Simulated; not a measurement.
# RuAs$_{2}$: band-structure calculation

System: RuAs$_{2}$ (Pnnm, 6 atoms in the cell).
Method: DFT, PBE, plane waves, PAW, no spin polarisation.

The structure derives from a Materials Project entry. The geometry comes from this level: r2SCAN. Figures and captions count atoms from 1; the log counts them from 0 in places.

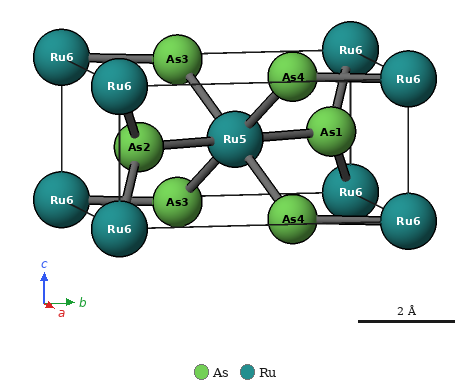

**Figure 1.** The input geometry (ball-and-stick view of the cell of the calculation, seen slightly off an axis; atoms are numbered from 1 in the order of the input). An atom can appear more than once, as a periodic image.

### The input
```yaml
crystal:
  lattice:
    - [5.4355947532, 0.0, 0.0]
    - [0.0, 6.2025256326, 0.0]
    - [0.0, 0.0, 3.0002040768]
  atoms:
    - { symbol: As, position: [0.3291362014, 0.8667215647, 0.5] }
    - { symbol: As, position: [0.6708637986, 0.1332784353, 0.5] }
    - { symbol: As, position: [0.1708637986, 0.3667215647, 0.0] }
    - { symbol: As, position: [0.8291362014, 0.6332784353, 0.0] }
    - { symbol: Ru, position: [0.5, 0.5, 0.5] }
    - { symbol: Ru, position: [0.0, 0.0, 0.0] }
kpoints:
  mp_grid: { grid: [6, 4, 8] }
  band_path:
    path:
      - [[0.0, 0.0, 0.0], [0.5, 0.0, 0.0], [0.5, 0.5, 0.0], [0.0, 0.5, 0.0], [0.0, 0.0, 0.0], [0.0, 0.0, 0.5], [0.5, 0.0, 0.5], [0.5, 0.5, 0.5], [0.0, 0.5, 0.5], [0.0, 0.0, 0.5]]
      - [[0.5, 0.0, 0.0], [0.5, 0.0, 0.5]]
      - [[0.0, 0.5, 0.0], [0.0, 0.5, 0.5]]
      - [[0.5, 0.5, 0.0], [0.5, 0.5, 0.5]]
    npoints: 10
hamiltonian:
  xc: pbe
scf:
  occupations: { method: fermi_dirac, width: 0.02 }
  n_extra_bands: 5
output:
  forces: true
  stress: true
  eigenvalues: true
  write_density: true
  write_potential: true
  elf: true
  volumetric_format: npy
```

Machine: 4 threads of Arm Neoverse V1, 24 GiB of memory available, shared host.

Launch command:
```bash
dft run input.yaml --threads 4 --pin off --max-ram 5529MiB --backend cpu --events-out ev --progress --plain --runs-dir out
```

### What the program printed
```
scf.n_extra_bands = 5 over 46 filled bands (N_el = 92.0): the run solves 51 bands
Engine: dft, aarch64-unknown-linux-gnu
Pseudopotentials: kind: paw
Pseudopotential: As, paw, valence charge 15, recommended cutoff 420 eV (normal), As.paw
Pseudopotential: Ru, paw, valence charge 16, recommended cutoff 420 eV (normal), Ru.paw
Functional definition: PBE
  parameter kappa = 0.804
  parameter beta = 0.06672455060314922
  exchange = pbe_x(kappa = kappa, mu = beta*pi^2/3)
  correlation = pbe_c(beta = beta)
Crystal: 6 atoms, lattice volume = 101.150 Å³
Basis set: ecut = 420 eV, 1973 PW (Γ), exchange–correlation on 80×90×48 points (8 copies of the dense FFT grid, shifted against one another)
Bands: 51, of which v1, the nominal top of the filled ones, is band 46 counted from 1 (45 counted from 0)
Symmetry: 8 space group operations
Space group: Pnnm (ITA 58), of the structure as read, at distance tolerance 4.7e-5 Å
k-points: 60 of 192
Non-local potential: As, projectors of the file, l = 0: 2, l = 1: 2, l = 2: 3, l = 3: 1
Non-local potential: Ru, projectors of the file, l = 0: 3, l = 1: 2, l = 2: 2, l = 3: 1
PAW form: soft (Blöchl's): semilocal exchange-correlation on the pseudo side does not see the compensation charge
PAW one-centre angular grid: As, 590 points (default); XC on 64 Gauss nodes
PAW one-centre angular grid: Ru, 590 points (default); XC on 64 Gauss nodes
Initial density: superposition of atomic densities (neutral atoms: chi_scale 0, normalization atom), corrected by the library's trained network
Initial wavefunctions: pseudopotential atomic-orbital guess
Functional: x = pbe(κ = 0.804, μ = 0.2195149727645171), c = pbe(β = 0.06672455060314922)
SCF iter   1: F=—  HF=-31184.199097 eV  |F-HF|=—  |Δ(HF+E_count)|=         —  Δρ=2.99e-3  dr2=8.08e-3  ethr=1.77e-3  ⟨swp⟩=6.1  Hψ=10656  notcnv=0
preconditioner: auto → Resta (q_TF=auto, 2.686 Å⁻¹)  ε∞=11.2  [insulator: Δε(μ)=0.474 eV  Ē_g=6.944 eV  σ=0.020 eV  W_gap=1.00  n_scr=38 (ndim 8)  ℏωp=22.2 eV  f_vac=0.000  D(μ)=0.00/eV (n_scr^D=0)  ε∞_Penn≈11.2]
SCF iter   2: F=—  HF=-31184.200819 eV  |F-HF|=—  |Δ(HF+E_count)|=   1.72e-3  Δρ=1.45e-3  dr2=1.83e-3  ethr=8.78e-6  ⟨swp⟩=2.0  Hψ=6243  notcnv=0  defer=5
SCF iter   3: F=—  HF=-31184.200962 eV  |F-HF|=—  |Δ(HF+E_count)|=   1.43e-4  Δρ=2.86e-4  dr2=8.77e-5  ethr=1.99e-6  ⟨swp⟩=2.0  Hψ=4162  notcnv=0  defer=5
SCF iter   4: F=—  HF=-31184.200980 eV  |F-HF|=—  |Δ(HF+E_count)|=   1.83e-5  Δρ=7.06e-5  dr2=6.80e-6  ethr=9.54e-8  ⟨swp⟩=2.0  Hψ=4584  notcnv=0  defer=5
SCF iter   5: F=—  HF=-31184.200982 eV  |F-HF|=—  |Δ(HF+E_count)|=   1.47e-6  Δρ=2.38e-5  dr2=6.52e-7  ethr=7.39e-9  ⟨swp⟩=2.0  Hψ=5272  notcnv=0  defer=5
SCF iter   6: F=—  HF=-31184.200981 eV  |F-HF|=—  |Δ(HF+E_count)|=   2.81e-7  Δρ=1.04e-5  dr2=1.01e-7  ethr=1.09e-10  ⟨swp⟩=11.1  Hψ=26123  notcnv=0
SCF iter   7: F=-31184.200981 eV  HF=-31184.200981 eV  |F-HF|=2.71e-9  |Δ(HF+E_count)|=   2.27e-8  Δρ=2.99e-6  dr2=9.50e-9  ethr=1.09e-10  ⟨swp⟩=7.5  Hψ=18326  notcnv=0
SCF 1 converged in 7 iterations: F = -31184.200981 eV  dr2 = 9.50e-9
  greatest PAW one-centre occupation: 0.999 electrons in one spin orbital (limit 2), on the As atom at site 1 (counted from 0), in its partial waves of l = 2
```

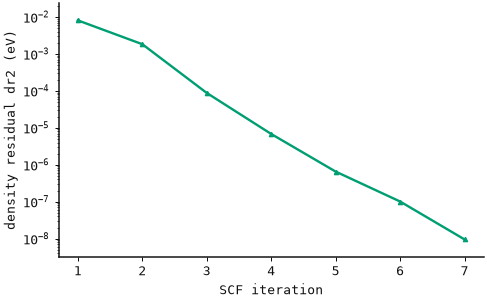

**Figure 2.** Convergence of the self-consistent field: density residual dr2 against the SCF iteration. The residual falls at every step.

```
NSCF: frozen V_eff on 124 k-points
SCF converged after 7 iterations
Free energy (F): -31184.200981 eV
Harris-Foulkes:  -31184.200981 eV  (|F-HF|=2.71e-9)
Internal energy: -31184.200981 eV  (E = F + TS)
E sigma→0 (E₀):  -31184.200981 eV
Entropy (-TS):   -0.000000 eV (-0.000 meV/atom)
Fermi energy:    15.170199 eV
--- Per-component energies (eV) ---
  E_band       = -993.050400
  E_kinetic    = 1447.184705
  E_local      = -8968.982065  (includes V_loc(G=0)·N_el)
  E_nonlocal   = -1991.359593
  E_hartree    = 4420.532428
  E_xc         = -700.649991
  E_vxc        = -799.427813  (∫ρ·V_xc dr)
  E_paw        = -14266.452176  (= ΣΔE_a)
  E_vpaw       = 478.471770  (= ΣTr[D̂ρ^β])
  E_aug_tail   = -0.000360  (compensation charges beyond the density's cutoff)
  E_ewald      = -11124.473929
  E_smearing   = -0.000000  (= −TS)
  E_closure    = 0.000000  (closes the sum)
  Σ components = -31184.200981   (vs F -31184.200981, Δ=0.00e0)
--- Forces (eV/Å), atoms counted from 1 ---
  atom   1  As     0.04660807    -0.15071396     0.00000000
  atom   2  As    -0.04660807     0.15071396     0.00000000
  atom   3  As    -0.04660807    -0.15071396     0.00000000
  atom   4  As     0.04660807     0.15071396     0.00000000
  atom   5  Ru     0.00000000     0.00000000     0.00000000
  atom   6  Ru     0.00000000    -0.00000000     0.00000000
  max |Σ_I F_I| component: 1.39e-17 eV/Å
--- Stress (GPa, compression-positive) ---
        3.953485       0.000000       0.000000
        0.000000       2.932368       0.000000
        0.000000       0.000000       2.165538
  P = ⅓ Tr σ = 3.0171 GPa (30.171 kbar)
--- Band table (eV; the first three rows and the last of 60) ---
  k-point 0: bands = ["-57.1847", "-57.1844", "-27.3218", "-27.3217", "-27.2470", "-27.2461", "-27.0459", "-27.0458", "-20.5081", "-20.5061", "-20.4665", "-20.4622", "-20.4485", "-20.4478", "-20.4360", "-20.4330", "-20.3912", "-20.3885", "-20.3834", "-20.3833", "-20.3736", "-20.3725", "-20.3702", "-20.3687", "-20.3441", "-20.3392", "-20.3171", "-20.3151", "1.1817", "3.0055", "4.6346", "5.0703", "8.8942", "9.7641", "10.6046", "11.4833", "11.5369", "12.2807", "12.4647", "13.0571", "13.2042", "13.2095", "13.9274", "14.4459", "14.5082", "14.6354", "16.9276", "17.6071", "18.6549", "18.7688", "19.3080"]
  k-point 1: bands = ["-57.1826", "-57.1822", "-27.3186", "-27.3186", "-27.2757", "-27.2748", "-27.0432", "-27.0431", "-20.5042", "-20.5024", "-20.4682", "-20.4642", "-20.4435", "-20.4428", "-20.4364", "-20.4338", "-20.3916", "-20.3894", "-20.3855", "-20.3854", "-20.3725", "-20.3717", "-20.3701", "-20.3671", "-20.3434", "-20.3389", "-20.3171", "-20.3153", "1.4178", "3.2009", "4.7826", "5.1870", "9.1511", "10.0449", "10.8598", "11.1504", "11.7149", "11.9596", "12.3262", "13.0281", "13.4669", "13.4723", "13.8798", "14.1534", "14.2776", "14.4152", "15.8978", "17.3012", "17.6588", "18.7635", "19.6318"]
  k-point 2: bands = ["-57.1773", "-57.1770", "-27.3444", "-27.3437", "-27.3110", "-27.3109", "-27.0367", "-27.0366", "-20.4951", "-20.4936", "-20.4723", "-20.4692", "-20.4375", "-20.4358", "-20.4316", "-20.4310", "-20.3922", "-20.3911", "-20.3905", "-20.3902", "-20.3726", "-20.3704", "-20.3667", "-20.3632", "-20.3419", "-20.3384", "-20.3169", "-20.3158", "2.0989", "3.7257", "5.1821", "5.4903", "9.8317", "10.5896", "10.8383", "11.1915", "11.3006", "11.5420", "12.2994", "12.4766", "12.9321", "13.6341", "13.7444", "14.0584", "14.1142", "14.1523", "15.4014", "15.8988", "17.5242", "17.9913", "18.0734"]
  k-point 59: bands = ["-57.1697", "-57.1697", "-27.4402", "-27.4402", "-27.3001", "-27.3001", "-27.0274", "-27.0274", "-20.4829", "-20.4829", "-20.4736", "-20.4736", "-20.4432", "-20.4432", "-20.4154", "-20.4154", "-20.3993", "-20.3993", "-20.3892", "-20.3892", "-20.3725", "-20.3725", "-20.3563", "-20.3563", "-20.3374", "-20.3374", "-20.3187", "-20.3187", "4.0658", "4.0658", "6.2187", "6.2187", "9.3251", "9.3251", "9.9103", "9.9103", "11.4659", "11.4659", "11.8413", "11.8413", "13.2540", "13.2540", "13.5531", "13.5531", "14.8684", "14.8684", "16.1548", "16.1548", "17.8607", "17.8607", "18.8462"]
```

### File v_z.tsv
```
# z_ang	v_es[eV]	v_tot[eV]
# format = dft-planar-average/11
# xc	pbe
# density_cutoff_ev	1680
# datasets	As=:simpson_from_first_knot:soft	Ru=:simpson_from_first_knot:soft
# lattice	5.435594753	0.000000000	0.000000000
# lattice	0.000000000	6.202525633	0.000000000
# lattice	0.000000000	0.000000000	3.000204077
# sites	6
# site	33	1.789051009	5.375862721	1.500102038
# site	33	3.646543744	0.826662911	1.500102038
# site	33	0.928746367	2.274599905	0.000000000
# site	33	4.506848386	3.927925728	0.000000000
# site	44	2.717797377	3.101262816	1.500102038
# site	44	0.000000000	0.000000000	0.000000000
0.000000	9.109920e0	-2.756736e0
0.125009	9.133153e0	-2.687479e0
0.250017	9.208018e0	-2.516282e0
0.375026	9.356205e0	-2.248912e0
0.500034	9.548087e0	-1.925336e0
0.625043	9.680588e0	-1.697625e0
0.750051	9.717851e0	-1.627974e0
0.875060	9.680588e0	-1.697625e0
1.000068	9.548087e0	-1.925336e0
1.125077	9.356205e0	-2.248912e0
1.250085	9.208018e0	-2.516282e0
1.375094	9.133153e0	-2.687479e0
1.500102	9.109920e0	-2.756736e0
1.625111	9.133153e0	-2.687479e0
1.750119	9.208018e0	-2.516282e0
1.875128	9.356205e0	-2.248912e0
2.000136	9.548087e0	-1.925336e0
2.125145	9.680588e0	-1.697625e0
2.250153	9.717851e0	-1.627974e0
2.375162	9.680588e0	-1.697625e0
2.500170	9.548087e0	-1.925336e0
2.625179	9.356205e0	-2.248912e0
2.750187	9.208018e0	-2.516282e0
2.875196	9.133153e0	-2.687479e0
```

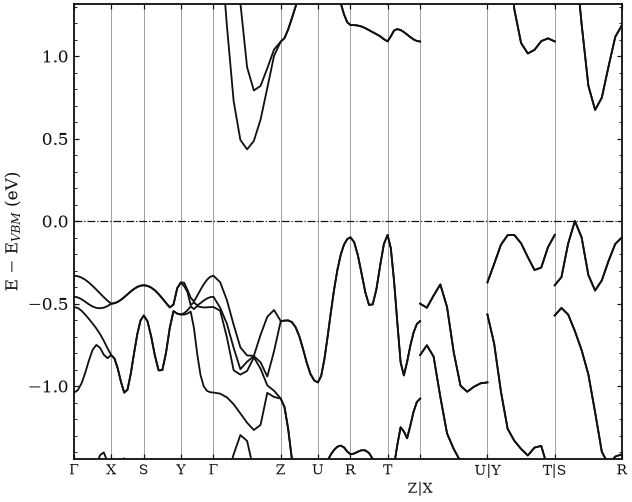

**Figure 3.** Band structure along Γ–X–S–Y–Γ–Z–U–R–T–Z|X–U|Y–T|S–R, with energies from the valence-band top. There is a gap of 0.43 eV on this path, indirect, from between S and R to between Γ and Z.

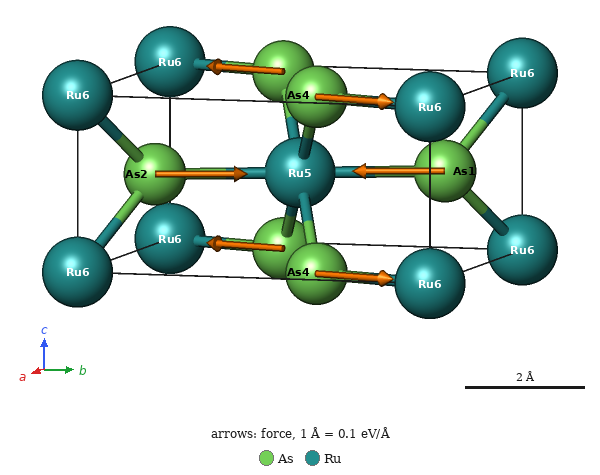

**Figure 4.** Forces on the atoms as orange arrows (ball-and-stick view of the cell of the calculation, seen slightly off an axis; atoms are numbered from 1 in the order of the input). The largest act on all 4 As atoms (0.16 eV/Å). The geometry is not a stationary point of this energy.

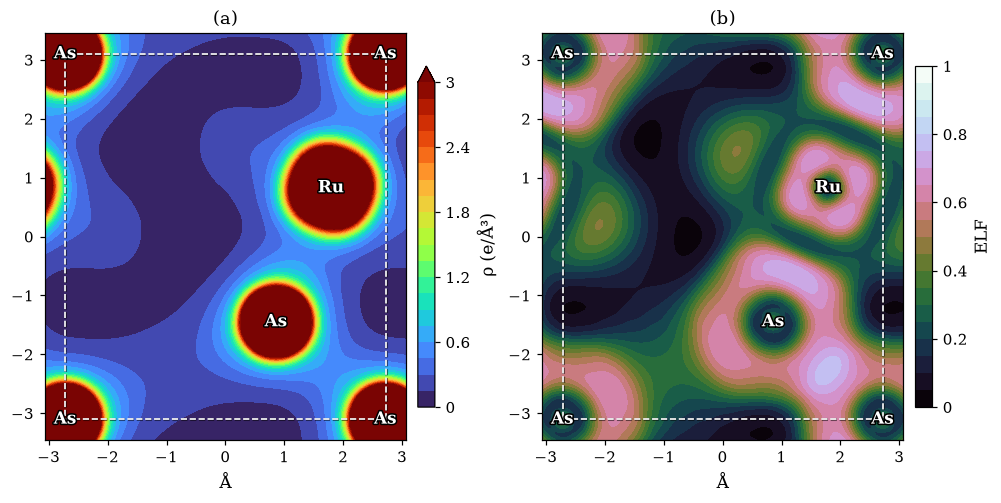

**Figure 5.** (a) valence electron density; (b) ELF on the (001) plane of the conventional cell. Atoms in the plane: As and Ru. As–Ru (2.46 Å): ρ at the midpoint is about 0.55 e/Å³; the ELF is about 0.40 at the midpoint. As–As (2.49 Å): ρ is about 0.55 e/Å³ halfway; the ELF peaks at about 0.80 between the atoms (a shared electron pair). Away from the nuclei the density in this plane falls to 0.06 e/Å³ at its lowest. The strong features right at Ru lie inside the PAW spheres (semicore, d or f shells) and say nothing about bonding. The fields are those of the smooth PAW valence density.

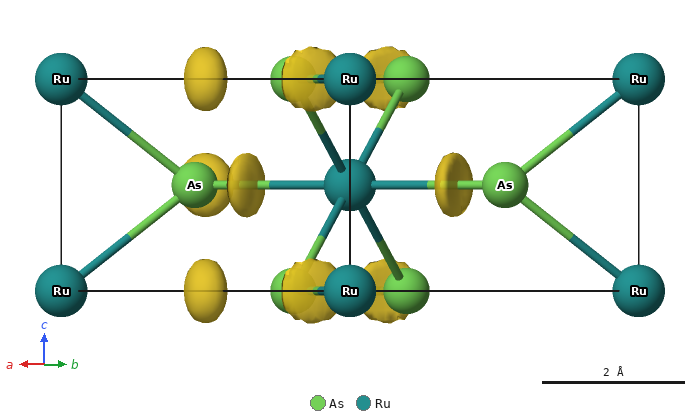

**Figure 6.** Isosurface of the electron localisation function at 0.7 (yellow), seen along [110]. Core shells and regions of very low density are left out. Sticks mark near contacts. The outline is the cell set on symmetry axes. Values along the shortest contacts: As–Ru (2.46 Å): the ELF is about 0.40 at the midpoint. As–As (2.49 Å): the ELF peaks at about 0.80 between the atoms (a shared electron pair).

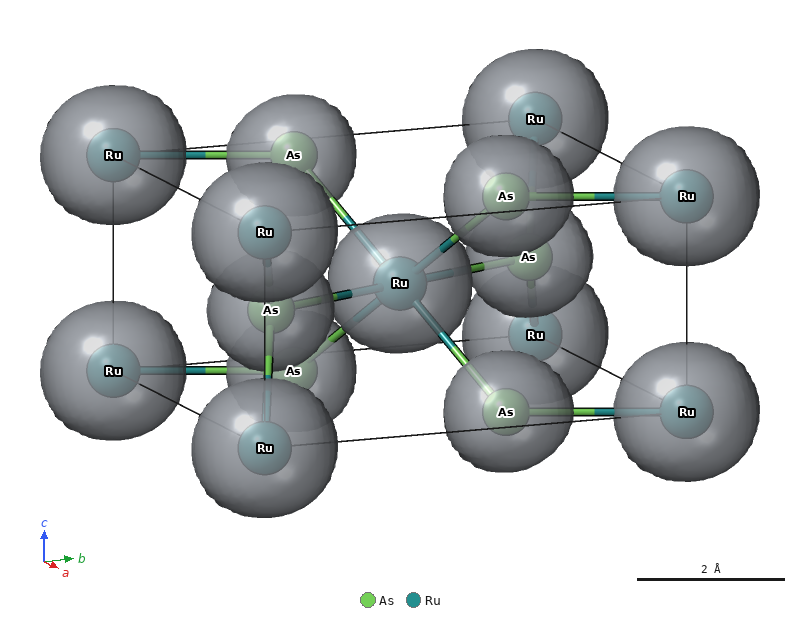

**Figure 7.** Isosurface of the valence electron density at 0.8 e/Å³ (grey), seen slightly off an axis. Sticks mark near contacts. The outline is the cell set on symmetry axes. At this value the density breaks into separate islands; it holds about 75 % of the electrons treated as valence (semicore included). It is pinched off along the As–Ru (2.46 Å) and As–As (2.49 Å) contacts. On the grid the lowest density along these lines, outside the cores, is 0.55 e/Å³ (As–Ru, 2.46 Å) and 0.55 e/Å³ (As–As, 2.49 Å).

### Results in brief

- outcome: converged
- space group (tolerance 0.01 Å): Pnnm (58)
- electrons treated: 92
- free energy: −31184.2010 eV
- Fermi energy: 15.170 eV
- band gap: 0.43 eV
- pressure: 3.02 GPa
- largest force (length of the vector): 0.158 eV/Å
- wall time: 12 s (CPU time 47 s)
- peak memory: 0.72 GiB
